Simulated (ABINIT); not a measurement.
Geometry relaxation, with input and output: YbAl$_{3}$ (part 1 of 4)

The run: geometry relaxation of YbAl$_{3}$ (Pm-3m, 4 atoms in the cell). Method and program: Kohn-Sham DFT of a periodic cell, PBEsol, JTH PAW PBE v2.0, spin-polarised (ABINIT 10.8.3).

The structure derives from a Materials Project entry.

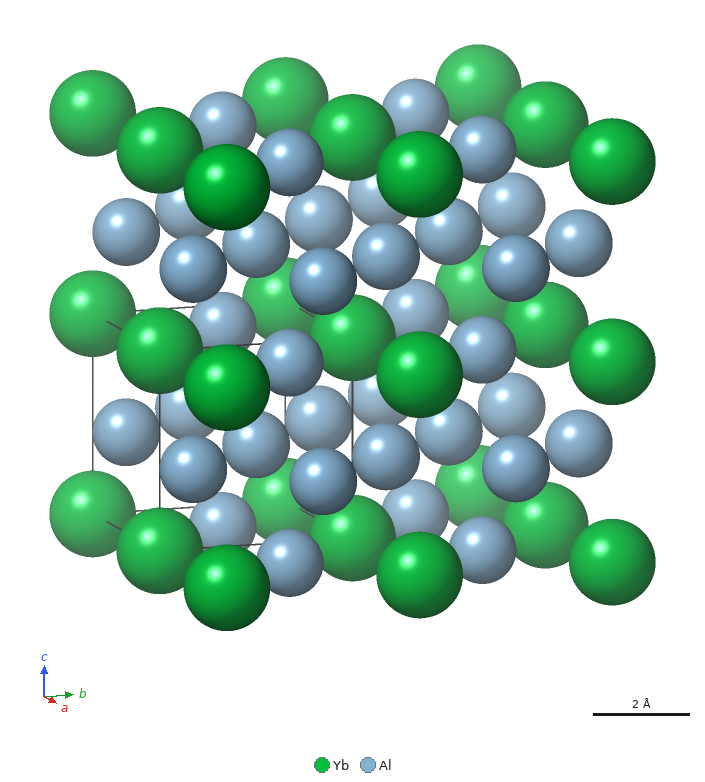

Figure 1. The input geometry (spheres-only view of the cell of the calculation, repeated 2 × 2 × 2, seen slightly off an axis). An atom can appear more than once, as a periodic image.

## Results in brief

| quantity | value |
| --- | --- |
| outcome | converged |
| space group (tolerance 0.01 Å) | Pm-3m (221) |
| electrons treated | 33 |
| free energy | −6918.5458 eV |
| Fermi energy | 6.597 eV |
| gap on the k-point mesh | none (metallic) |
| net moment of the cell | 0.00 μB |
| pressure | 0.00 GPa |
| final volume | 73.47 Å³ |
| largest force (length of the vector) at the end | under 0.001 eV/Å |
| final cell | a = 4.188 Å, b = 4.188 Å, c = 4.188 Å, α = 90.00°, β = 90.00°, γ = 90.00° |
| hardware | 4 threads of AMD EPYC (Zen 3), 200 GiB of memory available, shared host |
| wall time | 9.5 min (CPU time 37 min) |
| peak memory | 0.6 GiB |

## The input
```
pp_dirpath "./"
pseudos "Yb.GGA_PBE-JTH.xml, Al.GGA_PBE-JTH.xml"

acell 4.2921 4.2921 4.2921 Angstrom
rprim
     1.0000000000     0.0000000000     0.0000000000
     0.0000000000     1.0000000000     0.0000000000
     0.0000000000     0.0000000000     1.0000000000
ntypat 2
znucl 70 13
natom 4
typat 1 2 2 2
chkprim 0
chksymtnons 0
tolsym 1.0e-6
xred
            0.0            0.0            0.0
            1/2            0.0            1/2
            1/2            1/2            0.0
            0.0            1/2            1/2

ecut 20.0
pawecutdg 40.0
pawxcdev 0
ecutsm 0.5

kptopt 1
ngkpt 4 4 4
nshiftk 1
shiftk 0.0 0.0 0.0

ixc -116133

nband 24
occopt 3
tsmear 0.05 eV

nsppol 2
spinat
     0.0000000000     0.0000000000     1.0000000000
     0.0000000000     0.0000000000     0.0000000000
     0.0000000000     0.0000000000     0.0000000000
     0.0000000000     0.0000000000     0.0000000000

nstep 80
tolvrs 1.0e-10

iomode 3
prteig 0
prtebands 0
prtwf 0
prtden 0

ionmov 2
optcell 2
ntime 50
tolmxf 2.0e-5
dilatmx 1.08
```

Launch command:
```bash
mpirun --bind-to none -np 4 abinit run.abi > log 2>&1
```

## What the program printed
```
.Version 10.8.3 of ABINIT
 Symmetries : space group Pm -3 m (#221); Bravais cP (primitive cubic)
================================================================================
 Values of the parameters that define the memory need of the present run
     intxc =       0    ionmov =       2      iscf =      17    lmnmax =      32
     lnmax =       8     mgfft =      36  mpssoang =       4    mqgrid =    3001
     natom =       4  nloc_mem =       2    nspden =       2   nspinor =       1
    nsppol =       2      nsym =      48    n1xccc =       1    ntypat =       2
    occopt =       3   xclevel =       2
       mpw =        2888          nfft =       46656          nkpt =          10
Pmy_natom=         1
 PAW method is used; the additional fine FFT grid is defined by:
   mgfftf=        50    nfftf =    125000
================================================================================
================================================================================

--------------------------------------------------------------------------------
------------- Echo of variables that govern the present computation ------------
--------------------------------------------------------------------------------
 -outvars: echo values of preprocessed input variables --------
            acell      8.1108935050E+00  8.1108935050E+00  8.1108935050E+00 Bohr
              amu      1.73040000E+02  2.69815390E+01
          chkprim           0
      chksymtnons           0
          dilatmx      1.08000000E+00
             ecut      2.00000000E+01 Hartree
           ecutsm      5.00000000E-01 Hartree
           ionmov           2
              ixc     -116133
         kptrlatt        4    0    0      0    4    0      0    0    4
          kptrlen      3.24435740E+01
            natom           4
            nband          24
            ngfft          36      36      36
          ngfftdg          50      50      50
             nkpt          10
           nspden           2
           nsppol           2
            nstep          80
             nsym          48
            ntime          50
           ntypat           2
           occopt           3
          optcell           2
        pawecutdg      4.00000000E+01 Hartree
         pawxcdev           0
           prtden           0
        prtebands           0
           prteig           0
            prtwf           0
          spgroup         221
           spinat      0.0000000000E+00  0.0000000000E+00  1.0000000000E+00
                       0.0000000000E+00  0.0000000000E+00  0.0000000000E+00
                       0.0000000000E+00  0.0000000000E+00  0.0000000000E+00
                       0.0000000000E+00  0.0000000000E+00  0.0000000000E+00
           tolmxf      2.00000000E-05
           tolsym      1.00000000E-06
           tolvrs      1.00000000E-10
           tsmear      1.83746611E-03 Hartree
            typat      1  2  2  2
           useylm           1
           xangst      0.0000000000E+00  0.0000000000E+00  0.0000000000E+00
                       2.1460500000E+00  0.0000000000E+00  2.1460500000E+00
                       2.1460500000E+00  2.1460500000E+00  0.0000000000E+00
                       0.0000000000E+00  2.1460500000E+00  2.1460500000E+00
            xcart      0.0000000000E+00  0.0000000000E+00  0.0000000000E+00
                       4.0554467525E+00  0.0000000000E+00  4.0554467525E+00
                       4.0554467525E+00  4.0554467525E+00  0.0000000000E+00
                       0.0000000000E+00  4.0554467525E+00  4.0554467525E+00
             xred      0.0000000000E+00  0.0000000000E+00  0.0000000000E+00
                       5.0000000000E-01  0.0000000000E+00  5.0000000000E-01
                       5.0000000000E-01  5.0000000000E-01  0.0000000000E+00
                       0.0000000000E+00  5.0000000000E-01  5.0000000000E-01
            znucl       70.00000   13.00000

================================================================================

 chkinp: Checking input parameters for consistency.

================================================================================
== DATASET  1 ==================================================================

--- !DatasetInfo
iteration_state: {dtset: 1, }
dimensions: {natom: 4, nkpt: 10, mband: 24, nsppol: 2, nspinor: 1, nspden: 2, mpw: 2888, }
cutoff_energies: {ecut:  20.0, pawecutdg:  40.0, }
electrons: {nelect:   3.30000000E+01, charge:   0.00000000E+00, occopt:   3.00000000E+00, tsmear:   1.83746611E-03, }
meta: {optdriver: 0, ionmov: 2, optcell: 2, iscf: 17, paral_kgb: 0, }
...

 Real(R)+Recip(G) space primitive vectors, cartesian coordinates (Bohr,Bohr^-1):
 R(1)=  8.1108935  0.0000000  0.0000000  G(1)=  0.1232910  0.0000000  0.0000000
 R(2)=  0.0000000  8.1108935  0.0000000  G(2)=  0.0000000  0.1232910  0.0000000
 R(3)=  0.0000000  0.0000000  8.1108935  G(3)=  0.0000000  0.0000000  0.1232910
 Unit cell volume ucvol=  5.3358805E+02 bohr^3
 Angles (23,13,12)=  9.00000000E+01  9.00000000E+01  9.00000000E+01 degrees

 Coarse grid specifications (used for wave-functions):

 getcut: wavevector=  0.0000  0.0000  0.0000  ngfft=  36  36  36
         ecut(hartree)=     23.328   => boxcut(ratio)=   2.04141

 Fine grid specifications (used for densities):

 getcut: wavevector=  0.0000  0.0000  0.0000  ngfft=  50  50  50
         ecut(hartree)=     46.656   => boxcut(ratio)=   2.00485

--- Pseudopotential description ------------------------------------------------
- pspini: atom type   1  psp file is ./Yb.GGA_PBE-JTH.xml
 Pseudopotential format is: paw10
 basis_size (lnmax)=  8 (lmn_size= 32), orbitals=   0   0   1   1   2   2   3   3
 Spheres core radius: rc_sph= 2.50225171
 Shapefunction is SIN type: shapef(r)=[sin(pi*r/rshp)/(pi*r/rshp)]**2
 Radius for shape functions =  2.30948513
 Compensation charge density is not taken into account in XC energy/potential

- pspini: atom type   2  psp file is ./Al.GGA_PBE-JTH.xml
 Pseudopotential format is: paw10
 basis_size (lnmax)=  4 (lmn_size=  8), orbitals=   0   0   1   1
 Spheres core radius: rc_sph= 1.90363307
 Shapefunction is SIN type: shapef(r)=[sin(pi*r/rshp)/(pi*r/rshp)]**2
 Radius for shape functions =  1.60786206
 Compensation charge density is not taken into account in XC energy/potential

   2.76785144E+03                                ecore*ucvol(ha*bohr**3)
--------------------------------------------------------------------------------

================================================================================

=== [ionmov= 2] Broyden-Fletcher-Goldfarb-Shanno method (forces)
================================================================================

--- Iteration: ( 1/50) Internal Cycle: (1/1)
--------------------------------------------------------------------------------

---SELF-CONSISTENT-FIELD CONVERGENCE--------------------------------------------

--- !BeginCycle
iteration_state: {dtset: 1, itime: 1, icycle: 1, }
solver: {iscf: 17, nstep: 80, nline: 4, wfoptalg: 10, }
tolerances: {tolvrs: 1.00E-10, }
...

     iter   Etot(hartree)      deltaE(h)  residm     nres2   difmagsph maxmagsph
 ETOT  1  -253.44530440532    -2.534E+02 4.666E+00 7.276E+02 8.599E-01 8.599E-01
 ETOT  2  -270.13177682548    -1.669E+01 3.433E-01 1.724E+03 7.750E-01 8.490E-02
 ETOT  3  -257.36037322947     1.277E+01 1.144E-01 4.276E+02 4.409E-03 8.049E-02
 ETOT  4  -256.61663374636     7.437E-01 4.022E-02 2.371E+02 5.632E-03 7.485E-02
 ETOT  5  -255.81809475137     7.985E-01 2.100E-02 1.588E+02 6.605E-03 6.825E-02
 ETOT  6  -254.79457614012     1.024E+00 6.649E-02 6.445E+01 2.442E-02 4.383E-02
 ETOT  7  -260.07591426805    -5.281E+00 1.663E+00 2.502E+03 6.962E-02 1.135E-01
 ETOT  8  -261.41781409715    -1.342E+00 2.777E+00 2.818E+03 3.933E-02 7.412E-02
 ETOT  9  -260.27251927106     1.145E+00 8.642E-01 2.829E+03 1.697E-02 9.109E-02
 ETOT 10  -257.75860174413     2.514E+00 4.700E-02 2.674E+03 1.068E-02 8.040E-02
 ETOT 11  -253.88519972560     3.873E+00 1.325E+01 2.204E+01 3.963E-02 4.077E-02
 ETOT 12  -254.68025293106    -7.951E-01 2.049E+00 5.104E+01 3.119E-02 7.196E-02
 ETOT 13  -254.96619206876    -2.859E-01 2.963E-01 5.593E+01 4.112E-02 3.084E-02
 ETOT 14  -254.76916386015     1.970E-01 2.304E-01 4.305E+01 1.665E-02 1.419E-02
 ETOT 15  -254.91981750225    -1.507E-01 1.310E-01 5.322E+01 4.337E-03 1.852E-02
 ETOT 16  -254.34432981308     5.755E-01 9.089E-02 1.275E+01 1.120E-02 7.320E-03
 ETOT 17  -254.36504782647    -2.072E-02 8.936E-03 1.285E+01 2.625E-03 9.946E-03
 ETOT 18  -254.42862828595    -6.358E-02 6.248E-02 1.678E+01 3.411E-04 1.029E-02
 ETOT 19  -254.34223129309     8.640E-02 2.697E-01 6.319E+00 9.475E-03 8.119E-04
 ETOT 20  -255.06634953526    -7.241E-01 2.450E+00 1.232E+03 1.585E-01 1.593E-01
 ETOT 21  -254.39591546655     6.704E-01 4.620E+00 1.572E+01 1.524E-01 6.878E-03
 ETOT 22  -254.39024258054     5.673E-03 1.616E-02 1.447E+01 5.028E-04 6.868E-03
 ETOT 23  -254.27567235040     1.146E-01 4.302E-01 5.103E+00 7.203E-03 5.095E-04
 ETOT 24  -254.25643081255     1.924E-02 3.828E-02 2.693E+00 7.181E-04 3.826E-04
 ETOT 25  -254.27760643838    -2.118E-02 4.718E-02 5.215E+00 3.368E-04 7.195E-04
 ETOT 26  -254.36354280773    -8.594E-02 3.033E-01 1.431E+01 3.051E-03 3.770E-03
 ETOT 27  -254.31952060997     4.402E-02 3.752E-02 1.010E+01 2.061E-03 1.709E-03
 ETOT 28  -254.32075966865    -1.239E-03 2.586E-03 9.907E+00 4.131E-04 2.122E-03
 ETOT 29  -254.26344351250     5.732E-02 7.881E-01 2.059E+01 1.146E-02 1.358E-02
 ETOT 30  -254.25559438046     7.849E-03 1.433E-01 2.278E+00 1.353E-02 1.324E-04
 ETOT 31  -254.25113864582     4.456E-03 6.721E-02 3.963E+00 7.906E-03 7.954E-03
 ETOT 32  -254.25294127791    -1.803E-03 1.440E-03 4.269E+00 2.316E-04 8.186E-03
 ETOT 33  -254.26091581874    -7.975E-03 3.169E-03 1.257E+01 1.625E-04 8.349E-03
 ETOT 34  -254.25852454130     2.391E-03 3.534E-04 9.759E+00 4.638E-03 3.711E-03
 ETOT 35  -254.24953386134     8.991E-03 3.735E-02 4.994E-01 3.650E-03 1.302E-04
 ETOT 36  -254.24991980085    -3.859E-04 1.166E-04 5.778E-01 6.442E-05 6.578E-05
 ETOT 37  -254.24873839384     1.181E-03 1.506E-03 1.214E-01 2.248E-04 2.866E-04
 ETOT 38  -254.24851855543     2.198E-04 7.783E-04 8.213E-03 6.027E-05 3.469E-04
 ETOT 39  -254.24852502590    -6.470E-06 1.511E-04 8.099E-04 7.795E-04 4.326E-04
 ETOT 40  -254.24853060430    -5.578E-06 5.570E-05 3.367E-03 4.028E-04 2.988E-05
 ETOT 41  -254.24852593825     4.666E-06 1.254E-04 2.024E-05 1.010E-05 3.998E-05
 ETOT 42  -254.24852663685    -6.986E-07 3.115E-05 2.792E-04 5.676E-05 1.679E-05
 ETOT 43  -254.24852635691     2.799E-07 1.000E-04 8.000E-07 1.358E-05 3.037E-05
 ETOT 44  -254.24852654717    -1.903E-07 3.978E-05 9.145E-05 1.612E-05 1.425E-05
 ETOT 45  -254.24852641817     1.290E-07 9.363E-05 1.398E-06 3.964E-06 1.028E-05
 ETOT 46  -254.24852645716    -3.899E-08 5.909E-05 5.707E-06 5.727E-06 1.601E-05
 ETOT 47  -254.24852646339    -6.229E-09 1.076E-04 6.456E-06 1.174E-05 4.271E-06
 ETOT 48  -254.24852645543     7.959E-09 6.957E-05 1.654E-06 1.879E-06 2.392E-06
 ETOT 49  -254.24852645246     2.973E-09 1.096E-04 5.076E-07 8.021E-07 1.590E-06
 ETOT 50  -254.24852645129     1.167E-09 7.959E-05 1.774E-08 1.870E-06 3.460E-06
 ETOT 51  -254.24852645155    -2.591E-10 1.034E-04 4.568E-08 1.782E-07 3.612E-06
 ETOT 52  -254.24852645160    -5.124E-11 8.308E-05 9.080E-08 9.804E-07 2.631E-06
 ETOT 53  -254.24852645146     1.448E-10 8.057E-05 1.314E-08 1.132E-06 1.499E-06
 ETOT 54  -254.24852645145     1.114E-11 5.983E-05 2.414E-10 1.367E-07 1.467E-06
 ETOT 55  -254.24852645145    -2.558E-12 5.629E-05 3.614E-10 8.642E-07 6.024E-07
 ETOT 56  -254.24852645145    -6.395E-12 4.067E-05 7.449E-10 2.081E-07 3.943E-07
 ETOT 57  -254.24852645145     5.372E-12 3.696E-05 6.372E-11 3.279E-07 6.648E-08

 At SCF step   57       nres2   =  6.37E-11 < tolvrs=  1.00E-10 =>converged.

 Cartesian components of stress tensor (hartree/bohr^3)
  sigma(1 1)=  1.65613984E-04  sigma(3 2)=  0.00000000E+00
  sigma(2 2)=  1.65613984E-04  sigma(3 1)=  0.00000000E+00
  sigma(3 3)=  1.65613984E-04  sigma(2 1)=  0.00000000E+00
```
